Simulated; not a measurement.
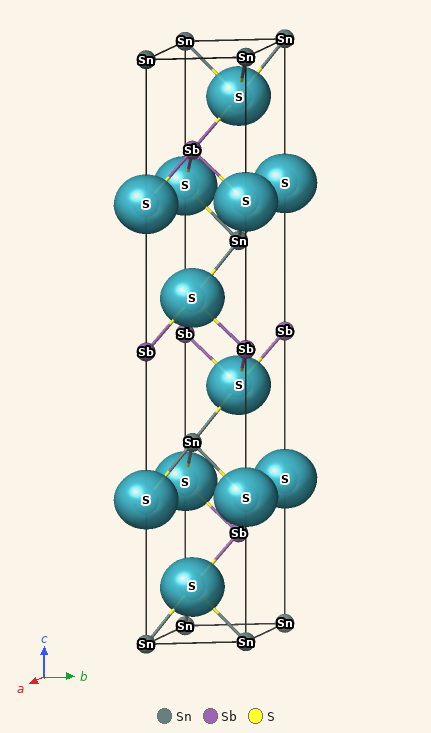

Figure 1: SnSbS₂. Isosurface of the ELF at 0.65 (cyan), seen slightly off an axis. Core shells and regions of very low density are left out. Sticks mark near contacts.

Space group R-3m; a structure generated by program, which may or may not match a known phase; computed without spin polarisation.

Computed with DFT PBE, scalar-relativistic, plane waves, PAW.

```
Sn Sb S
1.0
     3.82552    0.00000    0.00000
    -1.91276    3.31300    0.00000
     0.00000    0.00000   22.69479
Sn Sb S
3 3 6
Direct
  0.00000 0.00000 0.00000
  0.66667 0.33333 0.33333
  0.33333 0.66667 0.66667
  0.33333 0.66667 0.16667
  0.00000 0.00000 0.50000
  0.66667 0.33333 0.83333
  0.66667 0.33333 0.08691
  0.33333 0.66667 0.42025
  0.00000 0.00000 0.75358
  0.00000 0.00000 0.24642
  0.66667 0.33333 0.57975
  0.33333 0.66667 0.91309
```

### Describe the localisation domains.

At this value the surface marks out six regions wrapped around S (the valence shell of each), counted in one cell of 12 atoms. Any copies at cell faces, edges or corners count once. Profiles from the grid: Sb–S (2.86 Å): the ELF peaks at about 0.85 in the valence shell of S, 0.8 Å from its nucleus, and is about 0.40 at the midpoint. Sn–S (2.96 Å): the ELF peaks at about 0.85 in the valence shell of S, 0.8 Å from its nucleus, and drops to about 0.30 between the two atoms.

### Does the calculation give a band gap?

It is gapless in this calculation (a metal or semimetal).

Run time: the PBE cell relaxation behind this (4 atoms in its input) took 3.1 min (wall time) on one thread of Arm Neoverse V2, with a peak memory of 0.65 GiB. Command: `dft run input.yaml --threads 1 --pin off --max-ram 2560MiB --backend cpu --events-out ev --progress --plain --runs-dir out`. The host was shared, so the time is rough. The program was a development build.
